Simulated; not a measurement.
# CaCu2S2: magnetic order and moments

Aim, for CaCu2S2: make a base run at the listed cell, then find which magnetic order is lowest, then follow the energy without spin against volume.

Method: DFT PBEsol, scalar-relativistic, plane waves, PAW.

### 1 The structure to begin with

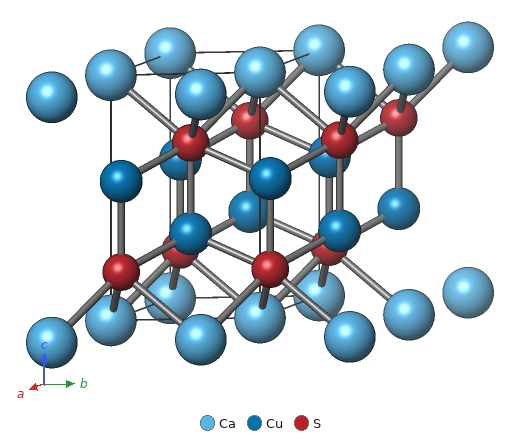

Start, viewed slightly off an axis; calcium blue, copper blue, sulfur red. 2×2×1 cells are drawn. Atoms on the faces are drawn again on the opposite ones.

Structure file:

```
Ca Cu S
1.0
     3.94000    0.00000    0.00000
    -1.97000    3.41214    0.00000
     0.00000    0.00000    6.52300
Ca Cu S
1 2 2
Direct
  0.00000 0.00000 0.00000
  0.33333 0.66667 0.37649
  0.66667 0.33333 0.62351
  0.33333 0.66667 0.74630
  0.66667 0.33333 0.25370
```

Source of the structure: the Crystallography Open Database. It is taken as it stands there.

### 2 Quick check of gap, pressure and forces

input.yaml

```yaml
crystal:
  lattice:
    - [3.9399999606, 0.0, 0.0]
    - [-1.9699999803, 3.4121400568, 0.0]
    - [0.0, 0.0, 6.523]
  atoms:
    - { symbol: Ca, position: [0.0, 0.0, 0.0] }
    - { symbol: Cu, position: [0.3333333333, 0.6666666667, 0.37649], spin: 1.0 }
    - { symbol: Cu, position: [0.6666666667, 0.3333333333, 0.62351], spin: 1.0 }
    - { symbol: S, position: [0.3333333333, 0.6666666667, 0.7463] }
    - { symbol: S, position: [0.6666666667, 0.3333333333, 0.2537] }
basis:
  ecutwfc: 420
kpoints:
  mp_grid: { grid: [6, 6, 4] }
hamiltonian:
  xc: pbesol
scf:
  occupations: { method: gaussian, width: 0.1 }
output:
  forces: true
  stress: true
  eigenvalues: true
  populations: true
magnetization:
  spin_polarized: true
```

Command:

```
$ dft run input.yaml --threads 1 --pin off --max-ram 2560MiB --backend cpu --events-out ev --progress --plain --runs-dir out
```

Log, cut to the lines that bear on the results:

```text
Warning: RAYON_NUM_THREADS=1 ignored (pool sized by the plan → 1); use --threads N
[...]
Pseudopotentials: kind: paw
Pseudopotential: Ca, paw, valence charge 10, recommended cutoff 420 eV (normal), Ca.paw
Pseudopotential: Cu, paw, valence charge 19, recommended cutoff 420 eV (normal), Cu.paw
Pseudopotential: S, paw, valence charge 6, recommended cutoff 420 eV (normal), S.paw
Functional definition: PBEsol
[...]
Crystal: 5 atoms, lattice volume = 87.694 Å³
Basis set: ecut = 420 eV, 1761 PW (Γ), exchange–correlation on 54×54×90 points (8 copies of the dense FFT grid, shifted against one another)
Bands: 38, of which v1, the nominal top of the filled ones, is band 30 counted from 1 (29 counted from 0)
Symmetry: 12 space group operations
Space group: P-3m1 (ITA 164), of the structure as read, at distance tolerance 4.4e-5 Å
Magnetic group: BNS 164.85 (UNI 1315), of the structure as read, at distance tolerance 4.4e-5 Å
k-points: 24 of 144
[...]
Starting moments: Σ|m| = 2 μB on 2 of 5 sites
[...]
SCF iter   1: F=—  HF=-16753.429130 eV  |F-HF|=—  |Δ(HF+E_count)|=         —  Δρ=2.10e-1 (↑1.78e-1 ↓2.10e-1)  dr2=1.97e2  dr2_m=2.26e-1  M=2.120 μB ∫|m|=2.469 μB  β_m=1.00  ethr=3.10e-3  ⟨swp⟩=10.4  Hψ=9833  notcnv=0
[...]
spin=Collinear: Kerker preconditioning applied to the charge; magnetization (m = ρ↑ − ρ↓) channel mixes plain (no charge-response kernel on spin).
[...]
spin=Collinear: Resta preconditioning applied to the charge; magnetization (m = ρ↑ − ρ↓) channel mixes plain (no charge-response kernel on spin).
[...]
WARN: the starting moments were not kept: the SCF closed with an absolute magnetisation of 4.8e-6 μB, where they sum to 2 μB in size (2 sites). That is at most 0.1 of that sum. Measured as dr2_m measures the in/out step, that magnetisation stands 2.7e-12 eV from none, at or under the [...]
SCF converged after 15 iterations
Magnetization: 0.0000 μB (30.0000 up, 30.0000 down)
Absolute magnetization: 0.0000 μB (∫|ρ↑−ρ↓|, with the PAW one-centre terms)
Spin contamination: 0.0000 ħ² per cell (⟨S²⟩ above its minimum at these occupations)
Per-site moments (μB) at R_I (Å): [(1.4401652232782856e-7, 1.160377818273424), (-2.414016444574829e-7, 0.994806745288067), (-2.414016444015325e-7, 0.994806745288067), (-6.738793668748634e-7, 0.994806745288067), (-6.738793669671252e-7, 0.994806745288067)]
Free energy (F): -16745.908893 eV
[...]
E sigma→0 (E₀):  -16745.908893 eV
Fermi energy:    10.353682 eV
[...]
--- Forces (eV/Å), atoms counted from 1 ---
  atom   1  Ca    -0.00000000     0.00000000     0.00000000
  atom   2  Cu     0.00000000     0.00000000     0.03847418
  atom   3  Cu    -0.00000000     0.00000000    -0.03847418
  atom   4  S      0.00000000     0.00000000    -0.45402026
  atom   5  S      0.00000000     0.00000000     0.45402026
[...]
--- Stress (GPa, compression-positive) ---
       -5.012442      -0.000000      -0.000000
        0.000000      -5.012442      -0.000000
       -0.000000       0.000000      -4.857218
  P = ⅓ Tr σ = -4.9607 GPa (-49.607 kbar)
--- Band table (eV; the first three rows and the last of 48) ---
[...]
--- Löwdin populations: 5 sites ---
  site symbol       q [e]    m [muB]
     0     Ca      8.4125     0.0000
     1     Cu     18.4661     0.0000
     2     Cu     18.4661     0.0000
     3      S      6.9607    -0.0000
     4      S      6.9607    -0.0000
  spilling = 0.012230 (of n_electrons = 60.000000)
```

Run time: 12 s. Hardware: 1 thread of Intel Xeon at 2.80GHz (Skylake/Cascade Lake), shared host; peak memory 0.48 GiB.

Per atom:

```tsv
atom	Löwdin electrons
Ca1	8.41
Cu2	18.47
Cu3	18.47
S4	6.96
S5	6.96
```

The Löwdin counts miss 0.73 of the 60 electrons, which the atomic orbitals do not span, so they are no charges.

The probe gives pressure -5.0 GPa, largest force 0.45 eV/Å, gap on this mesh 0.98 eV. By this gap the next run takes a mesh of 12×12×4 and a smearing of 0.02 eV.

### 3 The base run, for reference

input.yaml

```yaml
crystal:
  lattice:
    - [3.9399999606, 0.0, 0.0]
    - [-1.9699999803, 3.4121400568, 0.0]
    - [0.0, 0.0, 6.523]
  atoms:
    - { symbol: Ca, position: [0.0, 0.0, 0.0] }
    - { symbol: Cu, position: [0.3333333333, 0.6666666667, 0.37649] }
    - { symbol: Cu, position: [0.6666666667, 0.3333333333, 0.62351] }
    - { symbol: S, position: [0.3333333333, 0.6666666667, 0.7463] }
    - { symbol: S, position: [0.6666666667, 0.3333333333, 0.2537] }
basis:
  ecutwfc: 420
kpoints:
  mp_grid: { grid: [12, 12, 4] }
hamiltonian:
  xc: pbesol
scf:
  occupations: { method: gaussian, width: 0.02 }
output:
  forces: true
  stress: true
  eigenvalues: true
  populations: true
```

Command:

```
$ dft run input.yaml --threads 1 --pin off --max-ram 2560MiB --backend cpu --events-out ev --progress --plain --runs-dir out
```

Log, cut to the lines that bear on the results:

```text
Warning: RAYON_NUM_THREADS=1 ignored (pool sized by the plan → 1); use --threads N
[...]
[... 5 set-up lines as earlier in the session ...]
[...]
Crystal: 5 atoms, lattice volume = 87.694 Å³
Basis set: ecut = 420 eV, 1761 PW (Γ), exchange–correlation on 54×54×90 points (8 copies of the dense FFT grid, shifted against one another)
Bands: 36, of which v1, the nominal top of the filled ones, is band 30 counted from 1 (29 counted from 0)
[... 2 set-up lines as earlier in the session ...]
k-points: 69 of 576
[...]
SCF converged after 9 iterations
Free energy (F): -16745.912148 eV
[...]
E sigma→0 (E₀):  -16745.912148 eV
Fermi energy:    10.349423 eV
[...]
--- Forces (eV/Å), atoms counted from 1 ---
  atom   1  Ca     0.00000000     0.00000000     0.00000000
  atom   2  Cu     0.00000000     0.00000000     0.03625907
  atom   3  Cu    -0.00000000     0.00000000    -0.03625907
  atom   4  S      0.00000000     0.00000000    -0.45581393
  atom   5  S     -0.00000000     0.00000000     0.45581393
[...]
--- Stress (GPa, compression-positive) ---
       -5.021181       0.000000      -0.000000
        0.000000      -5.021181      -0.000000
       -0.000000      -0.000000      -4.842529
  P = ⅓ Tr σ = -4.9616 GPa (-49.616 kbar)
--- Band table (eV; the first three rows and the last of 69) ---
[...]
--- Löwdin populations: 5 sites ---
  site symbol       q [e]
     0     Ca      8.4131
     1     Cu     18.4663
     2     Cu     18.4663
     3      S      6.9601
     4      S      6.9601
  spilling = 0.012233 (of n_electrons = 60.000000)
```

It took 10 s on 1 thread of Intel Xeon at 2.80GHz (Skylake/Cascade Lake), shared host; peak memory 0.51 GiB.

Site by site:

```tsv
atom	Löwdin electrons
Ca1	8.41
Cu2	18.47
Cu3	18.47
S4	6.96
S5	6.96
```

The Löwdin counts miss 0.73 of the 60 electrons, which the atomic orbitals do not span, so they are no charges.

This run gives -3349.1824 eV/atom at zero smearing, pressure -4.96 GPa, largest force 0.456 eV/Å and a gap of 0.98 eV on the mesh.

### 4 Magnetic start: large parallel starting moments

Changes to input.yaml since step 3:

```diff
@@ -7,4 +7,4 @@
     - { symbol: Ca, position: [0.0, 0.0, 0.0] }
-    - { symbol: Cu, position: [0.3333333333, 0.6666666667, 0.37649] }
-    - { symbol: Cu, position: [0.6666666667, 0.3333333333, 0.62351] }
+    - { symbol: Cu, position: [0.3333333333, 0.6666666667, 0.37649], spin: 2.5 }
+    - { symbol: Cu, position: [0.6666666667, 0.3333333333, 0.62351], spin: 2.5 }
     - { symbol: S, position: [0.3333333333, 0.6666666667, 0.7463] }
@@ -24 +24,3 @@
   populations: true
+magnetization:
+  spin_polarized: true
```

Command:

```
$ dft run input.yaml --threads 1 --pin off --max-ram 2560MiB --backend cpu --events-out ev --progress --plain --runs-dir out
```

Log, cut to the lines that bear on the results:

```text
Warning: RAYON_NUM_THREADS=1 ignored (pool sized by the plan → 1); use --threads N
[...]
[... 5 set-up lines as earlier in the session ...]
[...]
Crystal: 5 atoms, lattice volume = 87.694 Å³
Basis set: ecut = 420 eV, 1761 PW (Γ), exchange–correlation on 54×54×90 points (8 copies of the dense FFT grid, shifted against one another)
Bands: 39, of which v1, the nominal top of the filled ones, is band 30 counted from 1 (29 counted from 0)
[... 2 set-up lines as earlier in the session ...]
Magnetic group: BNS 164.85 (UNI 1315), of the structure as read, at distance tolerance 4.4e-5 Å
k-points: 69 of 576
[...]
Starting moments: Σ|m| = 5 μB on 2 of 5 sites
[...]
WARN: the starting moments were not kept: the SCF closed with an absolute magnetisation of 7.8e-6 μB, where they sum to 5 μB in size (2 sites). That is at most 0.1 of that sum. Measured as dr2_m measures the in/out step, that magnetisation stands 8.3e-12 eV from none, at or under the [...]
Free energy (F): -16745.912148 eV
[...]
E sigma→0 (E₀):  -16745.912148 eV
Fermi energy:    10.349429 eV
[...]
--- Forces (eV/Å), atoms counted from 1 ---
  atom   1  Ca     0.00000000     0.00000000     0.00000000
  atom   2  Cu     0.00000000     0.00000000     0.03624624
  atom   3  Cu     0.00000000    -0.00000000    -0.03624624
  atom   4  S      0.00000000     0.00000000    -0.45582490
  atom   5  S     -0.00000000     0.00000000     0.45582490
[...]
--- Stress (GPa, compression-positive) ---
       -5.021385      -0.000000       0.000000
        0.000000      -5.021385      -0.000000
       -0.000000      -0.000000      -4.842778
  P = ⅓ Tr σ = -4.9618 GPa (-49.618 kbar)
--- Band table (eV; the first three rows and the last of 138) ---
[...]
--- Löwdin populations: 5 sites ---
  site symbol       q [e]    m [muB]
     0     Ca      8.4131     0.0000
     1     Cu     18.4663     0.0000
     2     Cu     18.4663     0.0000
     3      S      6.9602    -0.0000
     4      S      6.9602    -0.0000
  spilling = 0.012234 (of n_electrons = 60.000000)
```

Wall time 33 s (1 thread of Intel Xeon at 2.80GHz (Skylake/Cascade Lake), shared host); peak memory 0.63 GiB.

Read-out: -3349.1824 eV/atom at zero smearing, pressure -4.96 GPa, largest force 0.456 eV/Å and a gap of 0.98 eV on the mesh. The moments have vanished. The log warns that the starting moments were lost.

### 5 Start: antiferromagnetic in the cell, signs +-

Changes to input.yaml since step 4:

```diff
@@ -7,4 +7,4 @@
     - { symbol: Ca, position: [0.0, 0.0, 0.0] }
-    - { symbol: Cu, position: [0.3333333333, 0.6666666667, 0.37649], spin: 2.5 }
-    - { symbol: Cu, position: [0.6666666667, 0.3333333333, 0.62351], spin: 2.5 }
+    - { symbol: Cu, position: [0.3333333333, 0.6666666667, 0.37649], spin: 1.0 }
+    - { symbol: Cu, position: [0.6666666667, 0.3333333333, 0.62351], spin: -1.0 }
     - { symbol: S, position: [0.3333333333, 0.6666666667, 0.7463] }
```

Command:

```
$ dft run input.yaml --threads 1 --pin off --max-ram 2560MiB --backend cpu --events-out ev --progress --plain --runs-dir out
```

Log, cut to the lines that bear on the results:

```text
Warning: RAYON_NUM_THREADS=1 ignored (pool sized by the plan → 1); use --threads N
[...]
[... 5 set-up lines as earlier in the session ...]
[...]
Crystal: 5 atoms, lattice volume = 87.694 Å³
Basis set: ecut = 420 eV, 1761 PW (Γ), exchange–correlation on 54×54×90 points (8 copies of the dense FFT grid, shifted against one another)
Bands: 38, of which v1, the nominal top of the filled ones, is band 30 counted from 1 (29 counted from 0)
Symmetry: 6 space group operations
Space group: P3m1 (ITA 156), of the structure as read, at distance tolerance 4.4e-5 Å
Magnetic group: BNS 164.87 (UNI 1317), of the structure as read, at distance tolerance 4.4e-5 Å
k-points: 69 of 576 (time reversal used)
[...]
Starting moments: Σ|m| = 2 μB on 2 of 5 sites
[...]
WARN: the starting moments were not kept: the SCF closed with an absolute magnetisation of 3.3e-6 μB, where they sum to 2 μB in size (2 sites). That is at most 0.1 of that sum. Measured as dr2_m measures the in/out step, that magnetisation stands 1.1e-12 eV from none, at or under the [...]
Free energy (F): -16745.912148 eV
[...]
E sigma→0 (E₀):  -16745.912148 eV
Fermi energy:    10.349433 eV
[...]
--- Forces (eV/Å), atoms counted from 1 ---
  atom   1  Ca     0.00000000     0.00000000    -0.00000002
  atom   2  Cu     0.00000000     0.00000000     0.03624508
  atom   3  Cu     0.00000000     0.00000000    -0.03624486
  atom   4  S     -0.00000000     0.00000000    -0.45582421
  atom   5  S      0.00000000     0.00000000     0.45582425
[...]
--- Stress (GPa, compression-positive) ---
       -5.021377       0.000000       0.000000
        0.000000      -5.021377       0.000000
        0.000000       0.000000      -4.842773
  P = ⅓ Tr σ = -4.9618 GPa (-49.618 kbar)
--- Band table (eV; the first three rows and the last of 138) ---
[...]
--- Löwdin populations: 5 sites ---
  site symbol       q [e]    m [muB]
     0     Ca      8.4131    -0.0000
     1     Cu     18.4663     0.0000
     2     Cu     18.4663    -0.0000
     3      S      6.9602     0.0000
     4      S      6.9602    -0.0000
  spilling = 0.012234 (of n_electrons = 60.000000)
```

Wall time 57 s (1 thread of Intel Xeon at 2.80GHz (Skylake/Cascade Lake), shared host); peak memory 0.62 GiB.

Result: -3349.1824 eV/atom at zero smearing, pressure -4.96 GPa, largest force 0.456 eV/Å and a gap of 0.98 eV on the mesh. The moments have vanished. The log warns that the starting moments were lost.

### 6 The magnetic starts in order of energy

All runs keep the base geometry. Signs run over the atoms with starting moments. Energies are extrapolated to zero smearing. Site moments are spin moments in atom-centred spheres that scale with the neighbour distance.

```tsv
start	ends	energy above the lowest (meV/atom)	site moments (μB)	gap on the mesh (eV)	pressure (GPa)	CPU time
no spin	non-magnetic (imposed)	0.00	none	0.98	-5.0	10 s
large parallel starting moments	non-magnetic	0.00	none over 0.05	0.98	-5.0	33 s
antiferromagnetic in the cell, signs +-	non-magnetic	0.00	none over 0.05	0.98	-5.0	57 s
```

(Continued in part 2 of 2.)
